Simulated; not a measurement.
# GeP2H (quartet): PBE, r2SCAN, PBE0, B3LYP over vertical spin and charge gaps and displaced geometries, cc-pVDZ

How well do these functionals follow the top wave-function level for GeP2H (quartet) over vertical spin and charge gaps and displaced geometries?

Computed with an electronic-structure code, Gaussian basis. Level: cc-pVDZ, all electrons in the functionals.

To be run: PBE, r2SCAN, PBE0, B3LYP, at charge 0, quartet; charge 0, doublet; charge 0, sextet; charge 1, triplet; charge 1, quintet; displaced geometry v1; displaced geometry v2.

28 further runs of the same task are left out: 5 for a known fault of the program, 12 that didn't finish, 11 set aside as unsound or not needed. Runs told in other sessions of the task aren't counted.

## Step 1: What is computed

The geometry is a PBE0/def2-TZVP stationary point (not a proven minimum). No spin-orbit coupling is included. The filled d shell of Ge may be among the frozen orbitals whatever the setting's name suggests.

4 atoms, charge 0, spin multiplicity 4.

Atoms are counted from 1 here; the program's logs count them from 0.

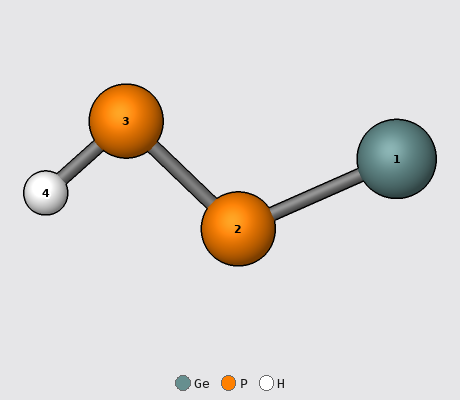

The structure; germanium teal, phosphorus orange, hydrogen white; atoms are numbered from 1 in the order of the file.

No dispersion term is added. B3LYP takes the VWN-RPA correlation.

The geometry shown and the zero of energy belong to the point charge 0, quartet. The yardstick, UCCSD(T), and other wave-function levels (R restricted, U unrestricted, valence and pair active spaces) come from earlier runs.

## Step 2: PBE, charge 0, quartet

in.yaml

```yaml
crystal:
  periodic: [false, false, false]
  atoms:
    - {symbol: Ge, position_ang: [0.000000, -0.153216, 1.323318]}
    - {symbol: P, position_ang: [0.000000, 0.855685, -0.731683]}
    - {symbol: P, position_ang: [0.000000, -0.512012, -2.264712]}
    - {symbol: H, position_ang: [0.000000, 0.480978, -3.290095]}
basis:
  gaussian: {orbitals: cc-pVDZ}
magnetization: {spin_polarized: true, initial_magnetization: 3}
hamiltonian: {xc: {name: PBE}}
output: {orbitals: {seedname: orbitals}}
```

The run is started by

```sh
$ dft run in.yaml --threads 1 --pin off --events-out ev --progress --plain --max-ram 2393MiB
```

The log of the run, shortened:

```text
Functional definition: PBE
  name "PBE"
  cite "Perdew, Burke & Ernzerhof, Phys. Rev. Lett. 77, 3865 (1996) doi:10.1103/PhysRevLett.77.3865"
  parent pbe
[...]
758 factors; integrals over basis functions are off by at most 1.2e-3 eV
[...]
mean field -75091.78800241 eV, -2759.5723100466 hartree, gradient 4.3e-5 eV, S^2 3.759588; 8 other end points of the search recorded, 0 dependent functions left out
reference -75091.78803479 eV, -2759.5723112365 hartree; 33, 30 occupied and 35, 38 virtual orbitals, 758 factors
Total energy: -75091.78803479 eV, -2759.5723112365 hartree
```

It took 13 s on 1 thread of Arm Neoverse V1, shared host.

From the report: ⟨S²⟩ of the determinant 3.760 (pure quartet: 3.75).

## Step 3: PBE, charge 0, doublet

in.yaml, as its differences from that of step 2:

```diff
@@ -9,3 +9,3 @@
   gaussian: {orbitals: cc-pVDZ}
-magnetization: {spin_polarized: true, initial_magnetization: 3}
+magnetization: {spin_polarized: true, initial_magnetization: 1}
 hamiltonian: {xc: {name: PBE}}
```

Same command.

The log of the run, shortened:

```text
Functional definition: PBE
  name "PBE"
  cite "Perdew, Burke & Ernzerhof, Phys. Rev. Lett. 77, 3865 (1996) doi:10.1103/PhysRevLett.77.3865"
  parent pbe
[...]
758 factors; integrals over basis functions are off by at most 1.2e-3 eV
[...]
mean field -75092.92675655 eV, -2759.6141584895 hartree, gradient 3.0e-5 eV, S^2 0.770415; 12 other end points of the search recorded, 0 dependent functions left out
reference -75092.92678720 eV, -2759.6141596156 hartree; 32, 31 occupied and 36, 37 virtual orbitals, 758 factors
Total energy: -75092.92678720 eV, -2759.6141596156 hartree
```

It took 17 s on 1 thread of Arm Neoverse V1, shared host.

From the report: ⟨S²⟩ of the determinant 0.770 (pure doublet: 0.75).

From charge 0, quartet: -109.9 kJ/mol.

## Step 4: PBE, charge 0, sextet

in.yaml, as its differences from that of step 3:

```diff
@@ -9,3 +9,3 @@
   gaussian: {orbitals: cc-pVDZ}
-magnetization: {spin_polarized: true, initial_magnetization: 1}
+magnetization: {spin_polarized: true, initial_magnetization: 5}
 hamiltonian: {xc: {name: PBE}}
```

The command is unchanged.

The log of the run, shortened:

```text
Functional definition: PBE
  name "PBE"
  cite "Perdew, Burke & Ernzerhof, Phys. Rev. Lett. 77, 3865 (1996) doi:10.1103/PhysRevLett.77.3865"
  parent pbe
[...]
758 factors; integrals over basis functions are off by at most 1.2e-3 eV
[...]
mean field -75088.52436956 eV, -2759.4523737513 hartree, gradient 6.0e-6 eV, S^2 8.756735; 8 other end points of the search recorded, 0 dependent functions left out
reference -75088.52440326 eV, -2759.4523749901 hartree; 34, 29 occupied and 34, 39 virtual orbitals, 758 factors
Total energy: -75088.52440326 eV, -2759.4523749901 hartree
```

Wall time 13 s (1 thread of Arm Neoverse V1, shared host).

From the report: ⟨S²⟩ of the determinant 8.757 (pure sextet: 8.75).

From charge 0, quartet: +314.9 kJ/mol.

## Step 5: PBE, charge 1, triplet

in.yaml, as its differences from that of step 4:

```diff
@@ -9,3 +9,4 @@
   gaussian: {orbitals: cc-pVDZ}
-magnetization: {spin_polarized: true, initial_magnetization: 5}
+total_charge: 1
+magnetization: {spin_polarized: true, initial_magnetization: 2}
 hamiltonian: {xc: {name: PBE}}
```

The command is unchanged.

The log of the run, shortened:

```text
Functional definition: PBE
  name "PBE"
  cite "Perdew, Burke & Ernzerhof, Phys. Rev. Lett. 77, 3865 (1996) doi:10.1103/PhysRevLett.77.3865"
  parent pbe
[...]
758 factors; integrals over basis functions are off by at most 1.2e-3 eV
[...]
mean field -75084.74914300 eV, -2759.3136367342 hartree, gradient 2.2e-5 eV, S^2 2.015415; 11 other end points of the search recorded, 0 dependent functions left out
reference -75084.74917499 eV, -2759.3136379098 hartree; 32, 30 occupied and 36, 38 virtual orbitals, 758 factors
Total energy: -75084.74917499 eV, -2759.3136379098 hartree
```

It took 17 s on 1 thread of Arm Neoverse V1, shared host.

From the report: ⟨S²⟩ of the determinant 2.015 (pure triplet: 2.00).

From charge 0, quartet: +679.1 kJ/mol.

## Step 6: PBE, charge 1, quintet

in.yaml, as its differences from that of step 5:

```diff
@@ -10,3 +10,3 @@
 total_charge: 1
-magnetization: {spin_polarized: true, initial_magnetization: 2}
+magnetization: {spin_polarized: true, initial_magnetization: 4}
 hamiltonian: {xc: {name: PBE}}
```

Same command.

The log of the run, shortened:

```text
Functional definition: PBE
  name "PBE"
  cite "Perdew, Burke & Ernzerhof, Phys. Rev. Lett. 77, 3865 (1996) doi:10.1103/PhysRevLett.77.3865"
  parent pbe
[...]
758 factors; integrals over basis functions are off by at most 1.2e-3 eV
[...]
mean field -75082.33890831 eV, -2759.2250622431 hartree, gradient 8.3e-6 eV, S^2 6.005309; 12 other end points of the search recorded, 0 dependent functions left out
reference -75082.33894236 eV, -2759.2250634945 hartree; 33, 29 occupied and 35, 39 virtual orbitals, 758 factors
Total energy: -75082.33894236 eV, -2759.2250634945 hartree
```

Run time: 18 s. Hardware: 1 thread of Arm Neoverse V1, shared host.

From the report: ⟨S²⟩ of the determinant 6.005 (pure quintet: 6.00).

From charge 0, quartet: +911.7 kJ/mol.

## Step 7: PBE, displaced geometry v1

in.yaml

```yaml
crystal:
  periodic: [false, false, false]
  atoms:
    - {symbol: Ge, position_ang: [-0.010162, -0.159243, 1.338326]}
    - {symbol: P, position_ang: [-0.010995, 0.833515, -0.727828]}
    - {symbol: P, position_ang: [0.036969, -0.474872, -2.303471]}
    - {symbol: H, position_ang: [-0.065808, 0.455304, -3.299051]}
basis:
  gaussian: {orbitals: cc-pVDZ}
magnetization: {spin_polarized: true, initial_magnetization: 3}
hamiltonian: {xc: {name: PBE}}
output: {orbitals: {seedname: orbitals}}
```

The command is unchanged.

The log of the run, shortened:

```text
Functional definition: PBE
  name "PBE"
  cite "Perdew, Burke & Ernzerhof, Phys. Rev. Lett. 77, 3865 (1996) doi:10.1103/PhysRevLett.77.3865"
  parent pbe
[...]
758 factors; integrals over basis functions are off by at most 1.1e-3 eV
[...]
mean field -75091.71040007 eV, -2759.5694582130 hartree, gradient 1.9e-5 eV, S^2 3.759203; 4 other end points of the search recorded, 0 dependent functions left out
reference -75091.71043231 eV, -2759.5694593980 hartree; 33, 30 occupied and 35, 38 virtual orbitals, 758 factors
Total energy: -75091.71043231 eV, -2759.5694593980 hartree
```

It took 6 s on 1 thread of Arm Neoverse V1, shared host.

From the report: ⟨S²⟩ of the determinant 3.759 (pure quartet: 3.75).

From charge 0, quartet: +7.5 kJ/mol.

## Step 8: PBE, displaced geometry v2

in.yaml

```yaml
crystal:
  periodic: [false, false, false]
  atoms:
    - {symbol: Ge, position_ang: [0.057860, -0.149046, 1.319729]}
    - {symbol: P, position_ang: [-0.107014, 0.868229, -0.723678]}
    - {symbol: P, position_ang: [-0.030394, -0.531892, -2.264887]}
    - {symbol: H, position_ang: [0.052715, 0.405829, -3.272056]}
basis:
  gaussian: {orbitals: cc-pVDZ}
magnetization: {spin_polarized: true, initial_magnetization: 3}
hamiltonian: {xc: {name: PBE}}
output: {orbitals: {seedname: orbitals}}
```

The command is unchanged.

The log of the run, shortened:

```text
Functional definition: PBE
  name "PBE"
  cite "Perdew, Burke & Ernzerhof, Phys. Rev. Lett. 77, 3865 (1996) doi:10.1103/PhysRevLett.77.3865"
  parent pbe
[...]
758 factors; integrals over basis functions are off by at most 1.1e-3 eV
[...]
mean field -75091.74476122 eV, -2759.5707209620 hartree, gradient 2.1e-5 eV, S^2 3.760273; 4 other end points of the search recorded, 0 dependent functions left out
reference -75091.74479340 eV, -2759.5707221449 hartree; 33, 30 occupied and 35, 38 virtual orbitals, 758 factors
Total energy: -75091.74479340 eV, -2759.5707221449 hartree
```

Wall time 5.5 s (1 thread of Arm Neoverse V1, shared host).

From the report: ⟨S²⟩ of the determinant 3.760 (pure quartet: 3.75).

From charge 0, quartet: +4.2 kJ/mol.

## Step 9: r2SCAN, charge 0, quartet

in.yaml

```yaml
crystal:
  periodic: [false, false, false]
  atoms:
    - {symbol: Ge, position_ang: [0.000000, -0.153216, 1.323318]}
    - {symbol: P, position_ang: [0.000000, 0.855685, -0.731683]}
    - {symbol: P, position_ang: [0.000000, -0.512012, -2.264712]}
    - {symbol: H, position_ang: [0.000000, 0.480978, -3.290095]}
basis:
  gaussian: {orbitals: cc-pVDZ}
magnetization: {spin_polarized: true, initial_magnetization: 3}
hamiltonian: {xc: {name: r2SCAN}}
```

Launched as before.

The log of the run, shortened:

```text
Functional definition: r2SCAN
  name "r2SCAN"
  cite "Furness, Kaplan, Ning, Perdew & Sun, J. Phys. Chem. Lett. 11, 8208 (2020) doi:10.1021/acs.jpclett.0c02405"
  cite "Furness, Kaplan, Ning, Perdew & Sun, J. Phys. Chem. Lett. 11, 9248 (2020) doi:10.1021/acs.jpclett.0c03077"
  parent r2scan
[...]
758 factors; integrals over basis functions are off by at most 1.2e-3 eV
[...]
mean field -75107.07601229 eV, -2760.1341340471 hartree, gradient 3.9e-5 eV, S^2 3.775648; 9 other end points of the search recorded, 0 dependent functions left out
reference -75107.07602224 eV, -2760.1341344125 hartree; 33, 30 occupied and 35, 38 virtual orbitals, 758 factors
Total energy: -75107.07602224 eV, -2760.1341344125 hartree
```

Run time: 29 s. Hardware: 1 thread of Arm Neoverse V1, shared host.

From the report: ⟨S²⟩ of the determinant 3.776 (pure quartet: 3.75).

## Step 10: r2SCAN, charge 0, doublet

in.yaml, as its differences from that of step 9:

```diff
@@ -9,3 +9,4 @@
   gaussian: {orbitals: cc-pVDZ}
-magnetization: {spin_polarized: true, initial_magnetization: 3}
+magnetization: {spin_polarized: true, initial_magnetization: 1}
 hamiltonian: {xc: {name: r2SCAN}}
+output: {forces: true}
```

Same command.

The log of the run:

```text
Functional definition: r2SCAN
  name "r2SCAN"
  cite "Furness, Kaplan, Ning, Perdew & Sun, J. Phys. Chem. Lett. 11, 8208 (2020) doi:10.1021/acs.jpclett.0c02405"
  cite "Furness, Kaplan, Ning, Perdew & Sun, J. Phys. Chem. Lett. 11, 9248 (2020) doi:10.1021/acs.jpclett.0c03077"
  parent r2scan
  parameter k0 = 0.174
  parameter k1 = 0.065
  parameter a1 = 4.9479
  exchange = r2scan_x(k0 = k0, k1 = k1, a1 = a1)
  correlation = r2scan_c
758 factors; integrals over basis functions are off by at most 1.2e-3 eV
mean field evaluation 1: about -75105.7062 eV, gradient 1.6e1 eV
mean field evaluation 2: about -75058.1564 eV, gradient 6.5e1 eV
mean field evaluation 4: about -75107.6059 eV, gradient 7.3e0 eV
mean field evaluation 8: about -75108.1330 eV, gradient 1.5e-1 eV
mean field evaluation 16: about -75108.1307 eV, gradient 7.1e-3 eV
mean field evaluation 32: about -75106.1685 eV, gradient 6.6e0 eV
mean field evaluation 64: about -75106.6227 eV, gradient 4.9e-1 eV
mean field evaluation 96: about -75107.5271 eV, gradient 1.9e0 eV
mean field -75108.13073843 eV, -2760.1728945176 hartree, gradient 9.5e-6 eV, S^2 0.808721; 11 other end points of the search recorded, 0 dependent functions left out
the calculation of the forces begins
reference -75108.13074811 eV, -2760.1728948734 hartree; 32, 31 occupied and 36, 37 virtual orbitals, 758 factors
Total energy: -75108.13074811 eV, -2760.1728948734 hartree
Atom 0 at     0.000000    -0.153216     1.323318 Å, force    -0.000000     0.447037    -0.812386 eV/Å
Atom 1 at     0.000000     0.855685    -0.731683 Å, force     0.000000     0.111187     1.514453 eV/Å
Atom 2 at     0.000000    -0.512012    -2.264712 Å, force     0.000000    -0.786640    -0.460765 eV/Å
Atom 3 at     0.000000     0.480978    -3.290095 Å, force    -0.000000     0.228416    -0.241302 eV/Å
Dipole moment:     0.000000    -0.072615     0.194023 e Å
```

Run time: 48 s. Hardware: 1 thread of Arm Neoverse V1, shared host.

From the report: ⟨S²⟩ of the determinant 0.809 (pure doublet: 0.75).

From charge 0, quartet: -101.8 kJ/mol.

## Step 11: r2SCAN, charge 0, sextet

in.yaml, as its differences from that of step 10:

```diff
@@ -9,4 +9,3 @@
   gaussian: {orbitals: cc-pVDZ}
-magnetization: {spin_polarized: true, initial_magnetization: 1}
+magnetization: {spin_polarized: true, initial_magnetization: 5}
 hamiltonian: {xc: {name: r2SCAN}}
-output: {forces: true}
```

The command is unchanged.

The log of the run, shortened:

```text
Functional definition: r2SCAN
  name "r2SCAN"
  cite "Furness, Kaplan, Ning, Perdew & Sun, J. Phys. Chem. Lett. 11, 8208 (2020) doi:10.1021/acs.jpclett.0c02405"
  cite "Furness, Kaplan, Ning, Perdew & Sun, J. Phys. Chem. Lett. 11, 9248 (2020) doi:10.1021/acs.jpclett.0c03077"
  parent r2scan
[...]
758 factors; integrals over basis functions are off by at most 1.2e-3 eV
[...]
mean field -75104.04040036 eV, -2760.0225773661 hartree, gradient 1.6e-5 eV, S^2 8.765025; 4 other end points of the search recorded, 0 dependent functions left out
reference -75104.04041050 eV, -2760.0225777389 hartree; 34, 29 occupied and 34, 39 virtual orbitals, 758 factors
Total energy: -75104.04041050 eV, -2760.0225777389 hartree
```

Run time: 19 s. Hardware: 1 thread of Arm Neoverse V1, shared host.

From the report: ⟨S²⟩ of the determinant 8.765 (pure sextet: 8.75).

From charge 0, quartet: +292.9 kJ/mol.

## Step 12: r2SCAN, charge 1, triplet

in.yaml, as its differences from that of step 11:

```diff
@@ -9,3 +9,4 @@
   gaussian: {orbitals: cc-pVDZ}
-magnetization: {spin_polarized: true, initial_magnetization: 5}
+total_charge: 1
+magnetization: {spin_polarized: true, initial_magnetization: 2}
 hamiltonian: {xc: {name: r2SCAN}}
```

Launched as before.

The log of the run, shortened:

```text
Functional definition: r2SCAN
  name "r2SCAN"
  cite "Furness, Kaplan, Ning, Perdew & Sun, J. Phys. Chem. Lett. 11, 8208 (2020) doi:10.1021/acs.jpclett.0c02405"
  cite "Furness, Kaplan, Ning, Perdew & Sun, J. Phys. Chem. Lett. 11, 9248 (2020) doi:10.1021/acs.jpclett.0c03077"
  parent r2scan
[...]
758 factors; integrals over basis functions are off by at most 1.2e-3 eV
[...]
mean field -75099.83188111 eV, -2759.8679171366 hartree, gradient 2.0e-5 eV, S^2 2.049079; 12 other end points of the search recorded, 0 dependent functions left out
reference -75099.83189141 eV, -2759.8679175150 hartree; 32, 30 occupied and 36, 38 virtual orbitals, 758 factors
Total energy: -75099.83189141 eV, -2759.8679175150 hartree
```

Wall time 39 s (1 thread of Arm Neoverse V1, shared host).

From the report: ⟨S²⟩ of the determinant 2.049 (pure triplet: 2.00).

From charge 0, quartet: +699.0 kJ/mol.

(Continued in part 2 of 3.)
